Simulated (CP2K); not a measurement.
# PBE/cc-pVDZ run of C4H4 (1-buten-3-yne)

Aim: the energy change on altering one bond length of C4H4 (1-buten-3-yne) at PBE/cc-pVDZ, from 2 runs. 

The results are computed with CP2K 2026.2.

1 further run of the same task is left out (set aside as unsound or not needed).

**Experimental background.**

From NIST CCCBDB, for the gas: dipole moment 0.22 D.

The runs below are set against these values where they give the same quantity.

### 1 The molecule

C4H4 has 8 atoms, charge 0, and is taken as a singlet. As SMILES, `C#CC=C`. The shape is that of a PBE0-D4/def2-TZVP optimisation.

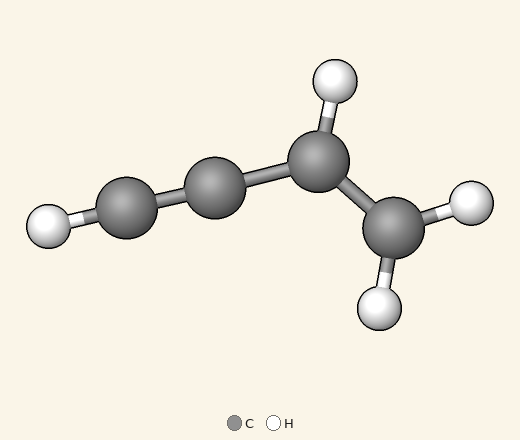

Viewed from a chosen angle; carbon grey, hydrogen white.

### 2 The energy at PBE/cc-pVDZ

File molecule.inp:

```
&FORCE_EVAL
 METHOD QUICKSTEP
 &DFT
  BASIS_SET_FILE_NAME ./cc_pvdz.basis
  POTENTIAL_FILE_NAME POTENTIAL
  CHARGE 0
  MULTIPLICITY 1
  &QS
   METHOD GAPW
   EPS_DEFAULT 1.0E-10
  &END
  &MGRID
   CUTOFF 280
   REL_CUTOFF 50
   NGRIDS 4
  &END
  &POISSON
   PERIODIC NONE
   POISSON_SOLVER MULTIPOLE
  &END
  &SCF
   SCF_GUESS ATOMIC
   EPS_SCF 1.0E-06
   MAX_SCF 30
   &OT ON
    MINIMIZER DIIS
    PRECONDITIONER FULL_ALL
   &END
   &OUTER_SCF
    EPS_SCF 1.0E-06
    MAX_SCF 8
   &END
  &END
  &XC
   &XC_FUNCTIONAL
    &GGA_X_PBE
    &END
    &GGA_C_PBE
    &END
   &END
  &END
  &PRINT
   &MOMENTS
    PERIODIC F
    REFERENCE COM
    MAX_MOMENT 1
   &END
   &MO_CUBES
    NLUMO 1
    NHOMO -1
    WRITE_CUBE F
   &END
   &LOWDIN ON
   &END
   &HIRSHFELD OFF
   &END
  &END
 &END
 &SUBSYS
  &CELL
   ABC [angstrom] 10.1 11.2 9.4
   PERIODIC NONE
  &END
  &COORD
   C      4.147365     7.029240     4.019715
   C      4.894415     6.285040     4.598955
   C      5.796085     5.439060     5.292985
   C      5.686405     4.112780     5.347985
   H      3.481505     7.680230     3.504675
   H      6.618495     5.934780     5.802365
   H      6.408395     3.519770     5.895325
   H      4.877535     3.591430     4.850445
  &END
  &KIND C
   BASIS_SET cc-pVDZ
   POTENTIAL ALL
   LEBEDEV_GRID 194
   RADIAL_GRID 100
  &END
  &KIND H
   BASIS_SET cc-pVDZ
   POTENTIAL ALL
   LEBEDEV_GRID 194
   RADIAL_GRID 100
  &END
 &END
&END

&GLOBAL
 PROJECT_NAME molecule
 RUN_TYPE ENERGY
 PRINT_LEVEL MEDIUM
&END
```

The run is started by

```console
OMP_NUM_THREADS=1 cp2k.psmp -i molecule.inp > molecule.out 2>&1
```

The log of the run:

```text
CP2K| version string:                                       CP2K version 2026.2
[...]
 GLOBAL| Method name                                                        CP2K
[...]
 GLOBAL| Run type                                                         ENERGY
[...]
 DFT| Spin restricted Kohn-Sham (RKS) calculation                            RKS
 DFT| Multiplicity                                                             1
[...]
 DFT| Charge                                                                   0
[...]
 FUNCTIONAL| GGA_X_PBE:
[...]
 FUNCTIONAL| GGA_C_PBE:
[...]
 QS| Method:                                                                GAPW
[...]
 QS| Density cutoff [a.u.]:                                                140.0
[...]
 QS| Relative density cutoff [a.u.]:                                        25.0
[...]
                             - Atoms:                                          8
[...]
                             - Spherical basis functions:                     76
[...]
 Number of electrons:                                                         28
[...]
     1 OT DIIS     0.15E+00    0.8     0.60511506      -137.6502234884 -1.38E+02
[...]
    25 OT DIIS     0.15E+00    0.8     0.00000062      -154.5288073970 -8.50E-11
  *** SCF run converged in    25 steps ***
[...]
  Overlap energy of the core charge distribution:               0.00007449114830
  Self energy of the core charge distribution:               -122.09288231168242
  Core Hamiltonian energy:                                    -27.45539040228768
  Hartree energy:                                              49.91230297683962
  Exchange-correlation energy:                                 -8.66134421791687
[...]
                     Mulliken Population Analysis
 #  Atom  Element  Kind  Atomic population                           Net charge
       1     C        1          6.415968                             -0.415968
       2     C        1          5.512845                              0.487155
       3     C        1          6.163761                             -0.163761
       4     C        1          5.943754                              0.056246
       5     H        2          1.032586                             -0.032586
       6     H        2          0.980335                              0.019665
       7     H        2          0.970403                              0.029597
       8     H        2          0.980348                              0.019652
 # Total charge                             28.000000                  0.000000
[...]
  Dipole moment [Debye]
    X=  0.1839458E+00 Y= -0.2491711E+00 Z=  0.1494066E+00  Total=      0.3438672
[...]
 HOMO - LUMO gap [eV] :    4.288982
 ENERGY| Total FORCE_EVAL ( QS ) energy [hartree]           -154.528807396996996
[...]
```

Run time: 47 s. Hardware: 1 thread of Arm Neoverse V2, shared host; peak memory 0.6 GiB.

### 3 The distorted shape

File calc.inp:

```
&global
 project calc
 run_type ENERGY
 print_level MEDIUM
&end

&force_eval
 method Quickstep
 &dft
  basis_set_file_name ./cc_pvdz.basis
  potential_file_name POTENTIAL
  &qs
   method GAPW
   eps_default 1.0E-10
  &end
  &mgrid
   cutoff 280
   rel_cutoff 50
   ngrids 4
  &end
  &poisson
   periodic NONE
   poisson_solver MULTIPOLE
  &end
  &scf
   scf_guess ATOMIC
   eps_scf 1.0E-06
   max_scf 50
   &ot
    minimizer DIIS
    preconditioner FULL_SINGLE_INVERSE
   &end
   &outer_scf
    eps_scf 1.0E-06
    max_scf 5
   &end
  &end
  &xc
   &xc_functional
    &gga_x_pbe
    &end
    &gga_c_pbe
    &end
   &end
  &end
  &print
   &moments
    periodic F
    reference COM
    max_moment 1
   &end
   &mo_cubes
    nlumo 5
    nhomo -1
    write_cube F
   &end
   &lowdin ON
   &end
   &hirshfeld OFF
   &end
  &end
 &end
 &subsys
  &cell
   abc 10.2 11.3 9.5
   periodic NONE
  &end
  &coord
   C     -0.991517     1.482537    -0.817073
   C     -0.244467     0.738337    -0.237833
   C      0.657203    -0.107643     0.456197
   C      0.547523    -1.433923     0.511197
   H     -1.757270     2.231190    -1.409380
   H      1.479613     0.388077     0.965577
   H      1.269513    -2.026933     1.058537
   H     -0.261347    -1.955273     0.013657
  &end
  &topology
   &center_coordinates
   &end
  &end
  &kind C
   basis_set cc-pVDZ
   potential ALL
   lebedev_grid 194
   radial_grid 100
  &end
  &kind H
   basis_set cc-pVDZ
   potential ALL
   lebedev_grid 194
   radial_grid 100
  &end
 &end
&end
```

The run is started by

```console
OMP_NUM_THREADS=1 cp2k.psmp -i calc.inp > calc.out 2>&1
```

The log of the run (excerpt; [...] marks lines left out):

```text
CP2K| version string:                                       CP2K version 2026.2
[...]
 GLOBAL| Method name                                                        CP2K
[...]
 GLOBAL| Run type                                                         ENERGY
[...]
 DFT| Spin restricted Kohn-Sham (RKS) calculation                            RKS
 DFT| Multiplicity                                                             1
[...]
 DFT| Charge                                                                   0
[...]
 FUNCTIONAL| GGA_X_PBE:
[...]
 FUNCTIONAL| GGA_C_PBE:
[...]
 QS| Method:                                                                GAPW
[...]
 QS| Density cutoff [a.u.]:                                                140.0
[...]
 QS| Relative density cutoff [a.u.]:                                        25.0
[...]
                             - Atoms:                                          8
[...]
                             - Spherical basis functions:                     76
[...]
 Number of electrons:                                                         28
[...]
     1 OT DIIS     0.80E-01    0.8     0.51498430      -137.4232280481 -1.37E+02
[...]
    26 OT DIIS     0.80E-01    0.9     0.00000092      -154.5174187470 -3.35E-12
  *** SCF run converged in    26 steps ***
[...]
  Overlap energy of the core charge distribution:               0.00007281391497
  Self energy of the core charge distribution:               -122.09288231168242
  Core Hamiltonian energy:                                    -27.58588280751012
  Hartree energy:                                              50.01687286592974
  Exchange-correlation energy:                                 -8.61432840870463
[...]
                     Mulliken Population Analysis
 #  Atom  Element  Kind  Atomic population                           Net charge
       1     C        1          6.581227                             -0.581227
       2     C        1          5.451467                              0.548533
       3     C        1          6.154230                             -0.154230
       4     C        1          5.943950                              0.056050
       5     H        2          0.937223                              0.062777
[...]
  Dipole moment [Debye]
    X=  0.7943535E-01 Y= -0.1397982E+00 Z=  0.6778415E-01  Total=      0.1744941
[...]
 HOMO - LUMO gap [eV] :    4.295958
 ENERGY| Total FORCE_EVAL ( QS ) energy [hartree]           -154.517418746992490
[...]
```

Wall time 4 min (1 thread of Arm Neoverse V2, shared host); peak memory 0.6 GiB.

### 4 Results

At PBE/cc-pVDZ:

| quantity | value |
| --- | --- |
| first shape: total energy | -154.52881 Eh |
| first shape: dipole moment | 0.34 D |
| first shape: HOMO energy | -5.96 eV |
| first shape: LUMO energy | -1.67 eV |
| first shape: HOMO–LUMO gap | 4.29 eV |
| distorted shape: total energy | -154.51742 Eh |
| distorted shape: dipole moment | 0.17 D |
| distorted shape: HOMO energy | -5.94 eV |
| distorted shape: LUMO energy | -1.64 eV |
| distorted shape: HOMO–LUMO gap | 4.30 eV |
| energy change with the C1–H5 bond stretched from 1.064 to 1.224 Å | 0.310 eV |

What this shows: With the C1–H5 bond stretched from 1.064 to 1.224 Å the energy rises by 0.31 eV (29.9 kJ/mol). The first shape isn't relaxed at this level, so the change isn't measured from a minimum. The measured dipole moment is 0.22 D (NIST CCCBDB); the computed value is 0.12 D (56 %) too high.
